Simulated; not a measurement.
# Run report: SiC, single-point calculation

- system: SiC (P6₃mc, 4 atoms in the cell)
- method: DFT, PBE, plane waves, PAW, no spin polarisation

The structure derives from a Materials Project entry.

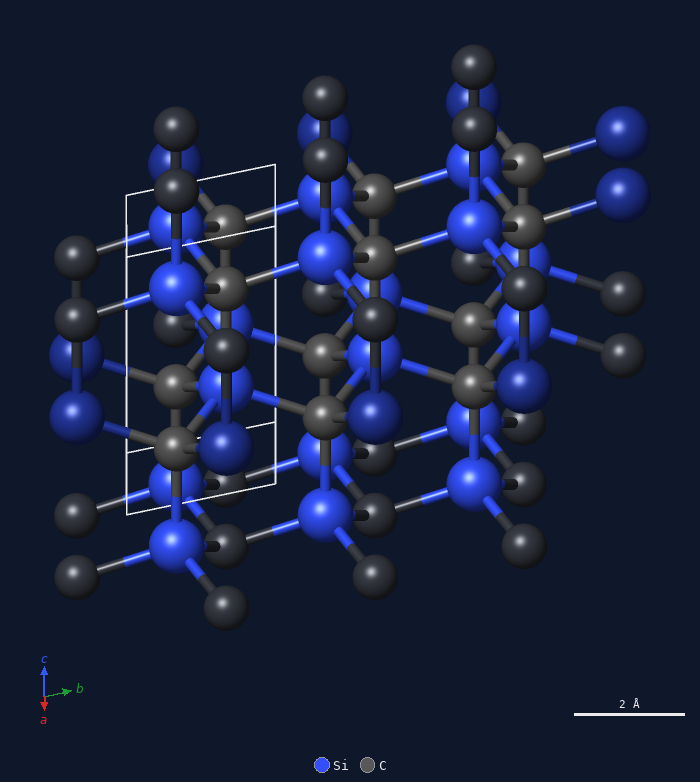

**Figure 1.** The input geometry (ball-and-stick view of the cell of the calculation, repeated 2 × 3 × 1, seen at an oblique angle; neighbours outside the cell are drawn fainter).

Input
```yaml
crystal:
  lattice:
    - [3.1537752455, 0.0, 0.0]
    - [-1.5768876227, 2.7312494804, 0.0]
    - [0.0, 0.0, 5.0560862986]
  atoms:
    - { symbol: Si, position: [0.3333333333, 0.6666666667, 0.4984726701] }
    - { symbol: Si, position: [0.6666666667, 0.3333333333, 0.9984726701] }
    - { symbol: C, position: [0.3333333333, 0.6666666667, 0.8765273299] }
    - { symbol: C, position: [0.6666666667, 0.3333333333, 0.3765273299] }
basis:
  ecutwfc: 420
  xc_grid: 3
kpoints:
  mp_grid: { grid: [12, 12, 6] }
hamiltonian:
  xc: pbe
scf:
  occupations: { method: gaussian, width: 0.02 }
output:
  forces: true
  eigenvalues: true
  stress: true
```

Launch command:
```bash
dft run input.yaml --threads 1 --pin off --max-ram 2560MiB --backend cpu --events-out ev --progress --plain --runs-dir out
```

Output
```
Engine: dft, aarch64-unknown-linux-gnu
Pseudopotentials: kind: paw
Pseudopotential: Si, paw, valence charge 4, recommended cutoff 420 eV (normal), Si.paw
Pseudopotential: C, paw, valence charge 4, recommended cutoff 420 eV (normal), C.paw
Functional definition: PBE
  parameter kappa = 0.804
  parameter beta = 0.06672455060314922
  exchange = pbe_x(kappa = kappa, mu = beta*pi^2/3)
  correlation = pbe_c(beta = beta)
Crystal: 4 atoms, lattice volume = 43.552 Å³
Basis set: ecut = 420 eV, 845 PW (Γ), exchange–correlation on 72×72×108 points (27 copies of the dense FFT grid, shifted against one another)
Bands: 12, of which v1, the nominal top of the filled ones, is band 8 counted from 1 (7 counted from 0)
Symmetry: 12 space group operations
Space group: P63mc (ITA 186), of the structure as read, at distance tolerance 3.5e-5 Å
k-points: 76 of 864 (time reversal used)
Non-local potential: Si, projectors of the file, l = 0: 2, l = 1: 2, l = 2: 2
Non-local potential: C, projectors of the file, l = 0: 2, l = 1: 2, l = 2: 1
PAW form: soft (Blöchl's): semilocal exchange-correlation on the pseudo side does not see the compensation charge
PAW one-centre angular grid: Si, 110 points (default); XC on 64 Gauss nodes
PAW one-centre angular grid: C, 110 points (default); XC on 64 Gauss nodes
Initial density: superposition of atomic densities (neutral atoms: chi_scale 0, normalization atom), corrected by the library's trained network
Initial wavefunctions: pseudopotential atomic-orbital guess
Functional: x = pbe(κ = 0.804, μ = 0.2195149727645171), c = pbe(β = 0.06672455060314922)
SCF iter   1: F=—  HF=-1774.250754 eV  |F-HF|=—  |Δ(HF+E_count)|=         —  Δρ=2.68e-3  dr2=3.51e-3  ethr=1.77e-3  ⟨swp⟩=5.8  Hψ=6269  notcnv=0
preconditioner: auto → none  [insulator: Δε(μ)=2.415 eV  Ē_g=11.541 eV  σ=0.020 eV  W_gap=1.00  n_scr=8 (ndim 8)  ℏωp=22.5 eV  f_vac=0.000  D(μ)=0.00/eV (n_scr^D=0)  ε∞_Penn≈4.8]
SCF iter   2: F=—  HF=-1774.250504 eV  |F-HF|=—  |Δ(HF+E_count)|=   2.49e-4  Δρ=9.77e-4  dr2=2.95e-4  ethr=2.20e-5  ⟨swp⟩=2.4  Hψ=2421  notcnv=0
SCF iter   3: F=—  HF=-1774.250497 eV  |F-HF|=—  |Δ(HF+E_count)|=   6.84e-6  Δρ=3.88e-4  dr2=2.87e-5  ethr=1.85e-6  ⟨swp⟩=2.0  Hψ=1390  notcnv=0
SCF iter   4: F=—  HF=-1774.250549 eV  |F-HF|=—  |Δ(HF+E_count)|=   5.14e-5  Δρ=5.72e-5  dr2=7.27e-7  ethr=1.79e-7  ⟨swp⟩=2.4  Hψ=1490  notcnv=0
iter 5 did not close the SCF: its close was put off for the readings that it lacked (scf_convergence_deferred on its scf_iter line)
SCF iter   5: F=-1774.250550 eV  HF=-1774.250550 eV  |F-HF|=7.09e-9  |Δ(HF+E_count)|=   1.24e-6  Δρ=4.15e-6  dr2=3.91e-9  ethr=4.55e-9  ⟨swp⟩=2.0  Hψ=1496  notcnv=0
SCF iter   6: F=-1774.250550 eV  HF=-1774.250550 eV  |F-HF|=1.93e-10  |Δ(HF+E_count)|=   8.74e-9  Δρ=8.53e-7  dr2=2.28e-10  ethr=2.45e-11  ⟨swp⟩=1.7  Hψ=2843  notcnv=0
SCF 1 converged in 6 iterations: F = -1774.250550 eV  dr2 = 2.28e-10
  greatest PAW one-centre occupation: 0.640 electrons in one spin orbital (limit 2), on the C atom at site 3 (counted from 0), in its partial waves of l = 0
```

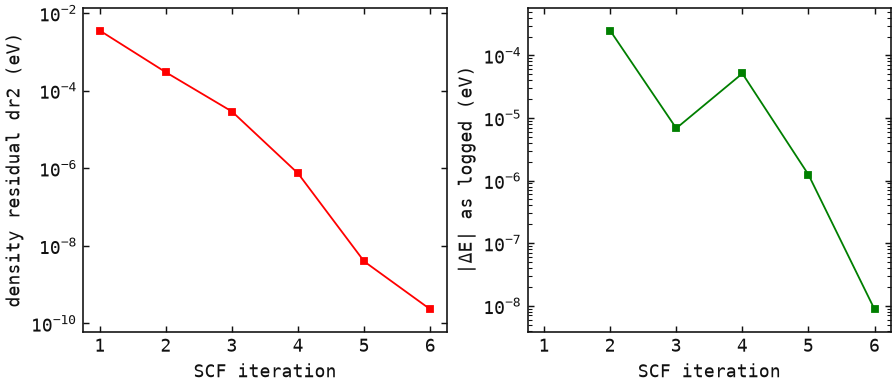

**Figure 2.** Convergence of the self-consistent field: density residual dr2 and size of the energy change against the SCF iteration. The residual falls at every step.

```
SCF converged after 6 iterations
Free energy (F): -1774.250550 eV
Harris-Foulkes:  -1774.250550 eV  (|F-HF|=1.93e-10)
Internal energy: -1774.250550 eV  (E = F + TS)
E sigma→0 (E₀):  -1774.250550 eV
Fermi energy:    10.242025 eV
--- Per-component energies (eV) ---
  E_band       = 49.539569
  E_kinetic    = 266.239851
  E_local      = -217.144952  (includes V_loc(G=0)·N_el)
  E_nonlocal   = 102.406394
  E_hartree    = 66.236109
  E_xc         = -209.291691
  E_vxc        = -216.508347  (∫ρ·V_xc dr)
  E_paw        = -1223.691114  (= ΣΔE_a)
  E_vpaw       = -17.925504  (= ΣTr[D̂ρ^β])
  E_aug_tail   = 0.000026  (compensation charges beyond the density's cutoff)
  E_ewald      = -559.005173
  E_smearing   = -0.000000  (= −TS)
  E_closure    = -0.000000  (closes the sum)
  Σ components = -1774.250550   (vs F -1774.250550, Δ=0.00e0)
--- Forces (eV/Å), atoms counted from 1 ---
  atom   1  Si     0.00000000    -0.00000000    -0.00006685
  atom   2  Si    -0.00000000     0.00000000    -0.00006685
  atom   3  C      0.00000000     0.00000000     0.00006468
  atom   4  C     -0.00000000    -0.00000000     0.00006468
  max |Σ_I F_I| component: 4.35e-6 eV/Å
--- Stress (GPa, compression-positive) ---
      -10.735606      -0.000000      -0.000000
       -0.000000     -10.735606       0.000000
       -0.000000       0.000000       0.001538
  P = ⅓ Tr σ = -7.1566 GPa (-71.566 kbar)
--- Band table (eV; the first three rows and the last of 76) ---
  k-point 0: bands = ["-6.1754", "-2.6253", "0.6499", "7.5431", "7.5431", "8.9416", "8.9416", "9.0187", "12.9952", "14.8265", "15.1773", "15.1773"]
  k-point 1: bands = ["-6.0402", "-3.1658", "1.4055", "7.6227", "7.6227", "8.3180", "8.8307", "8.8307", "13.1296", "15.2101", "15.2305", "15.2305"]
  k-point 2: bands = ["-5.6386", "-4.1193", "2.9885", "6.7238", "7.8486", "7.8486", "8.5428", "8.5428", "13.5280", "14.9585", "15.4504", "15.4504"]
  k-point 75: bands = ["-1.6672", "-1.6672", "1.3433", "1.3433", "3.6196", "3.6196", "7.4142", "7.4142", "13.9962", "13.9962", "15.1210", "15.1210"]
```

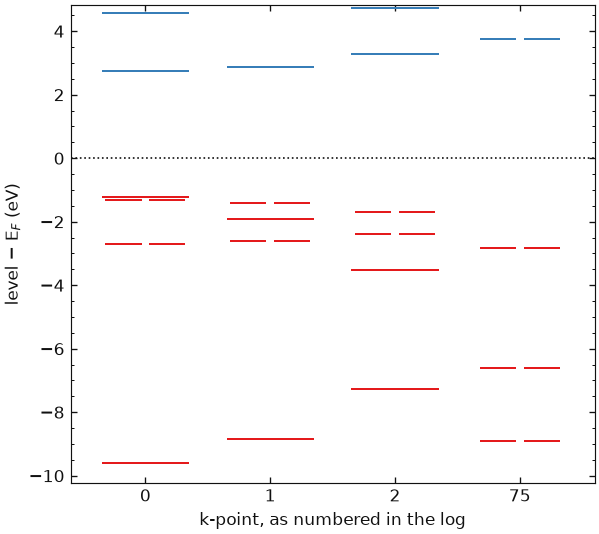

**Figure 3.** Kohn–Sham levels near the Fermi level (dotted) at the few k-points that the log prints; levels within 0.02 eV of each other stand side by side. Among these points the highest filled and lowest empty levels are 3.98 eV apart; the gap on the full mesh, 2.45 eV, has an edge at a point that isn't printed.

Results in brief

```csv
quantity,value
outcome,converged
space group (tolerance 0.01 Å),P6₃mc (186)
electrons treated,16
free energy,−1774.2505 eV
Fermi energy,10.242 eV
gap on the k-point mesh,2.45 eV
pressure,−7.16 GPa
largest force (length of the vector),under 0.001 eV/Å
hardware,"1 thread of Arm Neoverse V1, 24 GiB of memory available, shared host"
wall time,4.2 s
peak memory,0.34 GiB
```

Settings chosen away from the usual ones: basis.xc_grid set to 3.
